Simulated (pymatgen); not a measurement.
# Diffraction lines of Cu₂Te

Cu₂Te (space group P6/mmm, No. 191); a = 4.304 Å and c = 8.523 Å (computed by DFT). The neutron powder pattern was calculated from the crystal structure from 5° to 90° for neutrons of 1.909 Å (kinematic theory, the nuclei alone scatter, B factors of 0.2 to 0.3 Å²). Lines under 0.5 % of the strongest are left out.

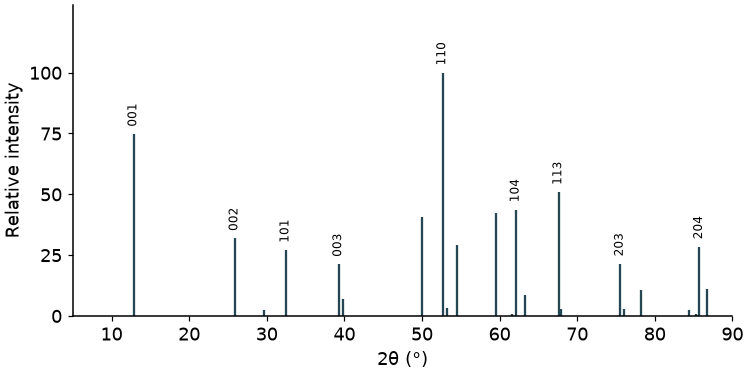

The strongest line is (110) at 2θ = 52.66°, which by Bragg's law belongs to a spacing of 2.152 Å. The next strongest, (001) at 12.86°, reaches 75 % of it. The lines (001), (002), (003) and (004) are orders of reflection by the same planes, stacked along the long c axis. Towards low angles the pattern ends with (001) at 12.86°, from planes 8.524 Å apart.

The nine strongest lines:

| 2θ (°) | d (Å) | hkl | planes | relative intensity |
| --- | --- | --- | --- | --- |
| 12.86 | 8.524 | 001 | 2 | 75 |
| 25.89 | 4.262 | 002 | 2 | 32 |
| 49.98 | 2.260 | 103 | 12 | 41 |
| 52.66 | 2.152 | 110 | 6 | 100 |
| 54.45 | 2.087 | 111 | 12 | 29 |
| 59.59 | 1.921 | 112 | 12 | 42 |
| 62.12 | 1.850 | 104 | 12 | 44 |
| 67.62 | 1.716 | 113 | 12 | 51 |
| 85.75 | 1.403 | 204 | 12 | 28 |

Cost of the run (pymatgen, neutron powder pattern, Cu2Te): 1.6 s of wall time on 1 thread of Arm Neoverse V1, shared host.
